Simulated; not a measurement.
## V_F in CsHgF3 (Pm-3m): charge-transition levels and formation energies

Aim: at which Fermi levels does V_F in CsHgF3 (Pm-3m) change its charge? The model is a cell of 40 host atoms with 1 F taken out.

Main program and level: unnamed code; place-levels on PBEsol runs: charge-transition levels and formation energies with image-charge correction and potential alignment at the atomic sites.

## (1) The structure

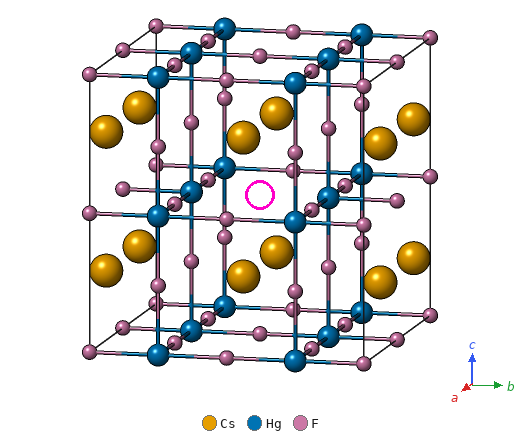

The starting structure, seen slightly off an axis (caesium orange, mercury blue, fluorine pink). A ring marks the centre wherever it is empty. Some periodic images of atoms are drawn too.

The cell holds 39 atoms: 8 Cs, 8 Hg and 23 F. Cell: a = 9.143 Å, b = 9.143 Å, c = 9.143 Å, α = 90.0°, β = 90.0°, γ = 90.0°. It derives from CsHgF3 (space group Pm-3m). Nearest the centre at fractional (0.250, 0.500, 0.250): Hg2 at 2.29 Å, Hg12 at 2.29 Å, F13 at 3.23 Å, F3 at 3.23 Å, F9 at 3.23 Å, Cs11 at 3.23 Å, F4 at 3.23 Å, Cs15 at 3.23 Å.

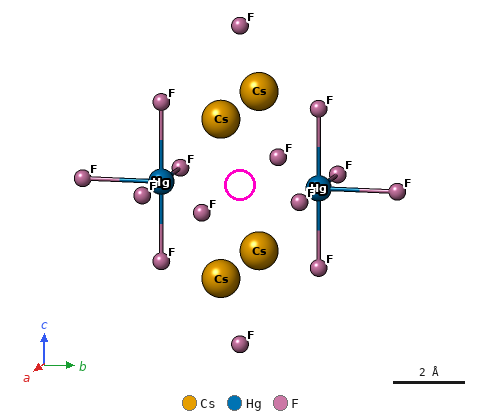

The atoms within 5 Å of the centre. A ring marks the centre wherever it is empty.

Coordinates:

```xyz
39
Lattice="9.1429 0.0000 0.0000 0.0000 9.1429 0.0000 0.0000 0.0000 9.1429" Properties=species:S:1:pos:R:3 pbc="T T T"
Cs    0.0000    0.0000    0.0000
Hg    2.2857    2.2857    2.2857
F     0.0000    2.2857    2.2857
F     2.2857    2.2857    0.0000
F     2.2857    0.0000    2.2857
Cs    0.0000    0.0000    4.5715
Hg    2.2857    2.2857    6.8572
F     0.0000    2.2857    6.8572
F     2.2857    2.2857    4.5715
F     2.2857    0.0000    6.8572
Cs    0.0000    4.5715    0.0000
Hg    2.2857    6.8572    2.2857
F     0.0000    6.8572    2.2857
F     2.2857    6.8572    0.0000
Cs    0.0000    4.5715    4.5715
Hg    2.2857    6.8572    6.8572
F     0.0000    6.8572    6.8572
F     2.2857    6.8572    4.5715
F     2.2857    4.5715    6.8572
Cs    4.5715    0.0000    0.0000
Hg    6.8572    2.2857    2.2857
F     4.5715    2.2857    2.2857
F     6.8572    2.2857    0.0000
F     6.8572    0.0000    2.2857
Cs    4.5715    0.0000    4.5715
Hg    6.8572    2.2857    6.8572
F     4.5715    2.2857    6.8572
F     6.8572    2.2857    4.5715
F     6.8572    0.0000    6.8572
Cs    4.5715    4.5715    0.0000
Hg    6.8572    6.8572    2.2857
F     4.5715    6.8572    2.2857
F     6.8572    6.8572    0.0000
F     6.8572    4.5715    2.2857
Cs    4.5715    4.5715    4.5715
Hg    6.8572    6.8572    6.8572
F     4.5715    6.8572    6.8572
F     6.8572    6.8572    4.5715
F     6.8572    4.5715    6.8572
```

The host's dielectric constants go in as inputs: 3.33 for the electrons alone, 15.26 with the ions, computed on the host (DFPT, PBEsol).

The cell's shortest repeat is 9.1 Å.

## (2) Charge states

A transition level is the Fermi level at which two charge states cost the same, so each charge needs its own total energy, at its own relaxed structure.

The atoms start from small random displacements, which break the site symmetry. Forces are taken at the zone centre alone. The cell holds 1 electron more than the neutral one, with a uniform background that keeps it neutral on the whole.

One of the inputs; charge, spin and start change from state to state.

qm1.relax/input.yaml

```yaml
crystal:
  lattice:
    - [4.57145785, 0.0, 0.0]
    - [0.0, 4.57145785, 0.0]
    - [0.0, 0.0, 4.57145785]
  atoms:
    - { symbol: Cs, position: [0.0, 0.0, 0.0] }
    - { symbol: Hg, position: [0.5, 0.5, 0.5] }
    - { symbol: F, position: [0.0, 0.5, 0.5] }
    - { symbol: F, position: [0.5, 0.5, 0.0] }
    - { symbol: F, position: [0.5, 0.0, 0.5] }
  supercell: [2, 2, 2]
  defects: [{ vacancy: 14 }]
total_charge: -1
basis:
  ecutwfc: 420
  xc_grid: 2
hamiltonian:
  xc: pbesol
kpoints:
  mp_grid: { grid: [1, 1, 1] }
scf:
  occupations: { method: fixed }
  max_iter: 80
output:
  forces: true
  charged_corrections: { epsilon: 3.33, static_epsilon: 15.26 }
relax:
  f_tol: 0.02
  max_steps: 80
  random_displacement: { seed: 1327 }
checkpoint:
  write: "../qm1.relax.run"
  compress: false
  write_wavefunctions: true
  write_every: 100000
```

Launch:

```sh
$ dft run input.yaml --threads 4 --pin off --max-ram 6594MiB --backend cpu --events-out ev --progress --plain --runs-dir out
```

The relaxed structure is kept and the sampling changed to a 2×2×2 shifted mesh.

The run of this state that the levels use, under PBEsol:

qm1.point/input.yaml

```yaml
crystal:
  checkpoint: "../qm1.relax.run"
  host: checkpoint
total_charge: -1
basis:
  ecutwfc: 420
  xc_grid: 2
hamiltonian:
  xc: pbesol
kpoints:
  mp_grid: { grid: [2, 2, 2], shift: [0.5, 0.5, 0.5] }
scf:
  occupations: { method: fermi_dirac, width: 0.01 }
  max_iter: 80
output:
  forces: true
  eigenvalues: true
  charged_corrections:
    epsilon: 3.33
    static_epsilon: 15.26
    defect_position: [0.25, 0.5, 0.25]
  eigenstates: { localisation: true }
  populations: true
  band_densities: [{ bands: [v1, v1] }, { bands: [c1, c1] }]
  write_density: true
  write_potential: true
  volumetric_format: npy
checkpoint:
  read: "../qm1.relax.run"
  write: "../qm1.point.run"
  compress: false
  write_wavefunctions: false
  write_every: 100000
```

Relaxations under PBEsol at the zone centre alone; times on 4 threads of Arm Neoverse V2, shared host:

```
charge  moment (μB)  occupations    outcome  steps  largest displacement against the far atoms (Å)  time
    −1            0        fixed  converged      4                                            0.17  15 s
     0            1        fixed  converged     11                                            0.19  87 s
    +1            0        fixed  converged     13                                            0.20  50 s
```

Single points under PBEsol at a 2×2×2 shifted mesh; times on 4 threads of Arm Neoverse V2, shared host:

```
charge  moment (μB)  occupations    outcome     time
    −1            0  fermi-dirac  converged     53 s
     0            1  fermi-dirac  converged  2.1 min
    +1            0  fermi-dirac  converged     52 s
```

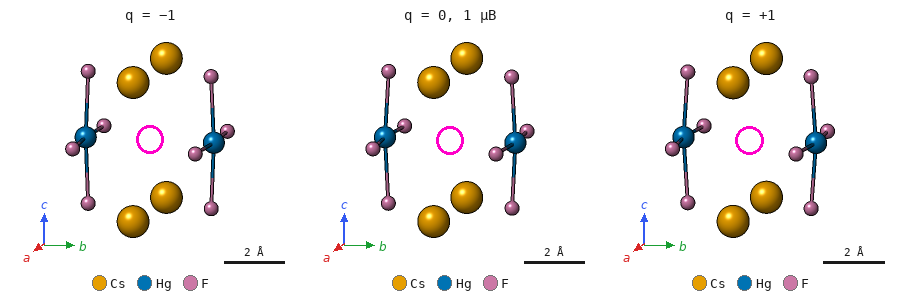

The structures near the centre after relaxation with PBEsol, by charge. A ring marks the centre wherever it is empty.

Distances (Å) from the ideal centre to the nearest atoms after relaxation with PBEsol:

```
charge  moment (μB)       1.       2.      3.      4.      5.      6.
    −1            0  Hg 2.21  Hg 2.22  F 3.08  F 3.09  F 3.09  F 3.09
     0            1  Hg 2.24  Hg 2.26  F 3.06  F 3.07  F 3.08  F 3.09
    +1            0  Hg 2.26  Hg 2.27  F 3.05  F 3.06  F 3.06  F 3.06
```

## (3) place-levels, PBEsol

A charged cell interacts with its images and the background, and its potential has another zero than the host's. place-levels removes the first by a point-charge model, screened by the static dielectric constant since the ions have relaxed around the charge, and the second by comparing potentials at atoms far from the defect.

The host is a run of the defect-free crystal in the same cutoffs, grids and k-points, so that basis and sampling errors cancel in part in the differences. The host is run in a cell of 5 atoms on a matching mesh. Its band edges are searched through the zone by a band path, so the gap is smaller than, or equal to, that on the mesh. Chemical potentials are energies per atom of F (F2 molecule), run with the same functional and cutoff.

levels.point.yaml

```yaml
host:
  run: host.point.run
states: [qm1.point.run, q0_M1.point.run, qp1.point.run]
geometry_from:
  qm1.point.run: qm1.relax.run
  q0_M1.point.run: q0_M1.relax.run
  qp1.point.run: qp1.relax.run
chemical_potentials:
  F:
    energy: -797.642924
    dataset: <sha256 of the dataset>
```

Launch:

```sh
$ dft place-levels levels.point.yaml -- --threads 4 --pin off --max-ram 6594MiB
```

Numbers of over 12 decimals in the logs are rounded to 6 here.

The program printed:

```text
[... repeated set-up lines and file paths are left out, and long positions are rounded to six places ...]
(+1/0) 0.572 eV above the valence edge (+1.358 eV without the band-filling correction), in the conduction band; not on the lower envelope
(0/-1) 0.529 eV above the valence edge (+1.223 eV without the band-filling correction), 0.000 eV under the conduction edge; not on the lower envelope
(+1/-1) 0.551 eV above the valence edge (+1.290 eV without the band-filling correction), in the conduction band: charges between them are lowest nowhere
formation energy of charge +1: +1.780 eV with the Fermi level at the valence edge
formation energy of charge 0: +2.352 eV with the Fermi level at the valence edge
formation energy of charge -1: +2.882 eV with the Fermi level at the valence edge
  edges by pbesol, gap 0.529 eV; the host is sampled to repeats of 25.86 Å
  the defect's cells are sampled to repeats of 25.86 Å, like sampling
  charge +1: -172459.8737 eV with its correction of -0.103 eV, at epsilon 15.26, aligned at sites: -0.2489 eV, mean over 25 atomic sites at or beyond 4.57 Å from the defect at [0.2500, 0.5000, 0.2500], with +0.000000 for the charge's moments and without [...]
  charge 0: +0.000 eV for its dipole among its images, +0.000 omitted
  charge -1: -172446.1005 eV with its correction of +0.070 eV, at epsilon 15.26, aligned at sites: +0.0760 eV, mean over 25 atomic sites at or beyond 4.57 Å from the defect at [0.2500, 0.5000, 0.2500], with +0.005239 for the charge's moments and without [...]
  of states[2] (qp1.point.run): how wide its charge is, is not read beside other atoms or cores, and a band state would take no correction. [...]
  of states[1] (q0_M1.point.run): a band-filling correction moves a carrier to the host's band edge, which changes its energy by -0.786 eV; its displacements don't fall off away from the defect: farther atoms stand 0.061 Å off the host's places. [...]
  of states[0] (qm1.point.run): how wide its charge is, is not read beside other atoms or cores, and a band state would take no correction. [...]
```

Run time: 0.14 s. Hardware: 4 threads of Arm Neoverse V2, shared host.

Under PBEsol the gap is 0.53 eV, (+1/0) 0.57 (outside the gap) (with band filling), (0/−1) 0.53 (with band filling) eV.

Levels between the charges placed, in eV above the valence top:

```
        gap (eV)  (+1/0)  (0/−1)
PBEsol      0.53    0.57    0.53
```

Corrections by state:

```
charge  moment (μB)  image terms and alignment (eV)  band filling (eV)  ε used  over the lowest of its charge, as the program ranks them, band filling apart (eV)
    +1          0.0                          -0.103                  -   15.26                                                                              0.000
     0          1.0                           0.000             -0.786       -                                                                              0.000
    −1          0.0                           0.070             -1.480   15.26                                                                              0.000
```

From the program's caveats on the states, each cut to its opening words:

- charge +1, −1: how wide its charge is, is not read beside other atoms or cores, and a band state would take no correction
- charge +1: its alignment with the host at atomic sites is doubtful: the mean over the far sites moves by -0.0764 eV from their farther parts to their nearer, more than [...]
- charge +1: the host's ions (past the first shell or, of a walk that freed a part, those that it held) aren't shown at rest: they stand up to 0.205 Å off their sites, 2.35 [...]
- charge +1, −1: its displacements don't fall off away from the defect: farther atoms stand 0.015 Å off the host's places
- charge 0 (1 μB): a band-filling correction moves a carrier to the host's band edge, which changes its energy by -0.786 eV
- charge 0 (1 μB): its displacements don't fall off away from the defect: farther atoms stand 0.061 Å off the host's places
- charge −1: a band-filling correction moves a carrier to the host's band edge, which changes its energy by -1.480 eV

Chemical potentials of the elements' reference phases, run alike. Formation energy by charge state (elemental references; gap 0.53 eV):

```
charge  at valence top (eV)  at conduction bottom (eV)  correction included (eV)
    +1                 1.78                       2.31                     -0.10
     0                 2.35                       2.35                     -0.79
    −1                 2.88                       2.35                     -1.41
```

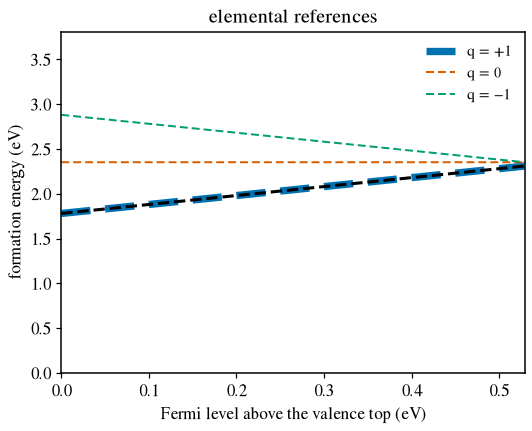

Formation energy against Fermi level; the thick line follows the lowest charge state.

## (4) Effect of the sampling

The relaxations' own energies give the levels at their sampling, for comparison.

levels.relax_mesh.yaml is levels.point.yaml with these lines changed:

```diff
-  run: host.point.run
-states: [qm1.point.run, q0_M1.point.run, qp1.point.run]
-geometry_from:
-  qm1.point.run: qm1.relax.run
-  q0_M1.point.run: q0_M1.relax.run
-  qp1.point.run: qp1.relax.run
+  run: host.relax.run
+states: [qm1.relax.run, q0_M1.relax.run, qp1.relax.run]
```

Launch:

```sh
$ dft place-levels levels.relax_mesh.yaml -- --threads 4 --pin off --max-ram 6594MiB
```

The program printed:

```text
[...]
(+1/-1) 0.710 eV above the valence edge, in the conduction band: charges between them are lowest nowhere
formation energy of charge +1: +1.302 eV with the Fermi level at the valence edge
formation energy of charge 0: +2.044 eV with the Fermi level at the valence edge
formation energy of charge -1: +2.721 eV with the Fermi level at the valence edge
  edges by pbesol, gap 0.536 eV; the host is sampled to repeats of 9.14 Å
[... the lines on each state left out ...]
```

Run time: 0.08 s. Hardware: 4 threads of Arm Neoverse V2, shared host.

Levels between neighbouring charges, in eV above the valence top:

```
                       gap (eV)  (+1/0)  (0/−1)
the zone centre alone      0.54    0.74    0.68
 a 2×2×2 shifted mesh      0.53    0.57    0.53
```

Going from the zone centre alone to a 2×2×2 shifted mesh moves formation energies against the elements by up to 0.48 eV; band-filling terms, which differ between samplings, are in these energies.

## (5) Levels against the band edges, LDA

LDA on the same structure is run to see how far the result rests on the functional, though not on the errors that semilocal functionals share; the sampling changes too, to the zone centre alone, so differences hold both changes.

qm1.lda/input.yaml, as its differences from qm1.point/input.yaml of step 2:

```diff
@@ -8,5 +8,5 @@
 hamiltonian:
-  xc: pbesol
+  xc: lda
 kpoints:
-  mp_grid: { grid: [2, 2, 2], shift: [0.5, 0.5, 0.5] }
+  mp_grid: { grid: [1, 1, 1] }
 scf:
@@ -27,5 +27,5 @@
   volumetric_format: npy
+  elf: true
 checkpoint:
-  read: "../qm1.relax.run"
-  write: "../qm1.point.run"
+  write: "../qm1.lda.run"
   compress: false
```

Wall time 6.7 s (4 threads); peak memory 0.82 GiB.

levels.lda.yaml

```yaml
host:
  run: host.lda.run
states: [qm1.lda.run, q0_M1.lda.run, qp1.lda.run]
geometry_from:
  qm1.lda.run: qm1.relax.run
  q0_M1.lda.run: q0_M1.relax.run
  qp1.lda.run: qp1.relax.run
chemical_potentials:
  F:
    energy: -790.693682
    dataset: <sha256 of the dataset>
```

Launch:

```sh
$ dft place-levels levels.lda.yaml -- --threads 4 --pin off --max-ram 6594MiB
```

The program printed:

```text
[...]
formation energy of charge +1: +1.443 eV with the Fermi level at the valence edge
formation energy of charge 0: +2.191 eV with the Fermi level at the valence edge
formation energy of charge -1: +2.873 eV with the Fermi level at the valence edge
  edges by lda, gap 0.449 eV; the host is sampled to repeats of 9.14 Å
[... the lines on each state left out ...]
```

Wall time 0.14 s (4 threads).

Under LDA the gap is 0.45 eV, (+1/0) 0.75 (outside the gap) (with band filling), (0/−1) 0.68 (outside the gap) (with band filling) eV.

## (6) A changed set-up

In this try the input is made faulty on purpose, to show what that does.

A choice is tested by changing it alone.

levels.try0.yaml is levels.point.yaml with these lines changed:

```diff
+epsilon: 1.0001
+static_epsilon: 1.0001
```

Launch:

```sh
$ dft place-levels levels.try0.yaml -- --threads 4 --pin off --max-ram 6594MiB
```

The program printed:

```text
(+1/0) 0.030 eV beneath the valence edge, in the valence band
[...]
formation energy of charge +1: +3.168 eV with the Fermi level at the valence edge
formation energy of charge 0: +3.138 eV with the Fermi level at the valence edge
formation energy of charge -1: +3.668 eV with the Fermi level at the valence edge
  edges by pbesol, gap 0.529 eV; the host is sampled to repeats of 25.86 Å
[... the lines on each state left out ...]
```

Run time: 0.14 s. Hardware: 4 threads of Arm Neoverse V2, shared host.

The change: no screening of the image charge.

Levels in eV above the valence top; the changed ones are not the defect's:

```
           gap (eV)  (+1/0)  (0/−1)
  changed      0.53   -0.03    0.53
as set up      0.53    0.57    0.53
```

The largest shift is 0.60 eV, band-filling terms included.

## (7) The ladder

Levels between neighbouring charges, in eV above each run's own valence top:

```
                                             gap (eV)  (+1/0)  (0/−1)  CPU time a state at this stage (restarts are quicker than cold starts)
                 PBEsol, 2×2×2 shifted mesh      0.53    0.57    0.53                                                                 4.9 min
LDA on PBEsol structures, zone centre alone      0.45    0.75    0.68                                                                    42 s
```

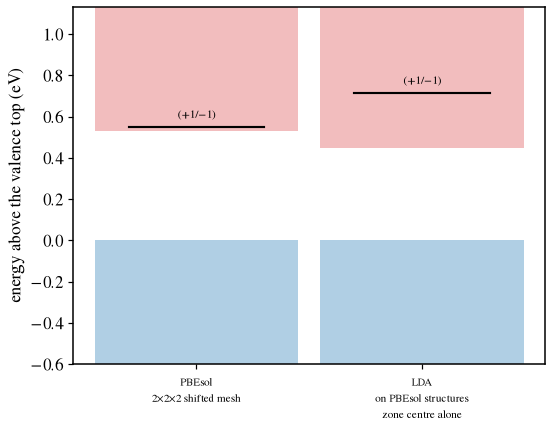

Levels between stable charges at each rung, each against its own band edges (shaded).

## (8) Summary of results

| Quantity | Value |
| --- | --- |
| gap of the host | 0.53 eV (PBEsol) |
| level (plus 1/0) | 0.57 eV above the valence top, past the conduction bottom, not a change between lowest states (1.36 eV above the valence top without the band-filling term) |
| level (0/minus 1) | 0.53 eV above the valence top, at the conduction bottom, not a change between lowest states (1.22 eV above the valence top without the band-filling term) |
| lowest of the charges placed, just above the valence top (0.02 eV) | +1 |
| lowest of the charges placed, just below the conduction bottom (0.02 eV) | +1 |
| lowest formation energy at mid-gap of the charges run, elemental references | 2.05 eV |

What this shows: Of the charges placed (−1, 0 and +1), +1 is the lowest from 0.02 eV above the valence top to 0.02 eV below the conduction bottom, a gap of 0.53 eV. Charges above +1 were not placed, so these runs say nothing of levels that involve them. States placed: +1 at 0 μB; 0 at 1 μB; −1 at 0 μB. Other spin states or structures, where not listed, weren't placed. The program finds carriers beyond a band edge of the host and adds a band-filling term at charge −1 (-1.48 eV) and 0 (-0.79 eV); steps to such a charge show no bound level, and a defect level inside a band would be read the same way. Going from the zone centre alone to a 2×2×2 shifted mesh moves formation energies against the elements by up to 0.48 eV; band-filling terms, which differ between samplings, are in these energies. The program doubts the alignment of potentials for at least one state, a sign that the cell is small. What this leaves open: PBEsol makes the gap too small and tends to spread out bound carriers; where a gas molecule sets a chemical potential or the host's formation energy, its binding is uncorrected; spin–orbit coupling, which can matter with heavy atoms, is left out; force components of up to 0.15 eV/Å remain in a run at the final settings.

[Logs are printed without paths, hosts, clocks, repeated set-up lines and the standing remarks that a program may print on its own settings, such as how far it seeks lower states.]

[Hosts, paths, dates, database ids (printed as entryN), source tags and the programs' standing remarks are cut or masked in the printed files.]

[Where a table of states has a column of steps, it counts the stored structures, which are thinned; the runs took as many ionic steps or more.]

[A defect's name tells the site on which it was built; relaxed atoms can leave that site.]

[For some hosts the program warned that the k-mesh of the response run may be too coarse for force constants and the static dielectric constant; such warnings are not shown here.]
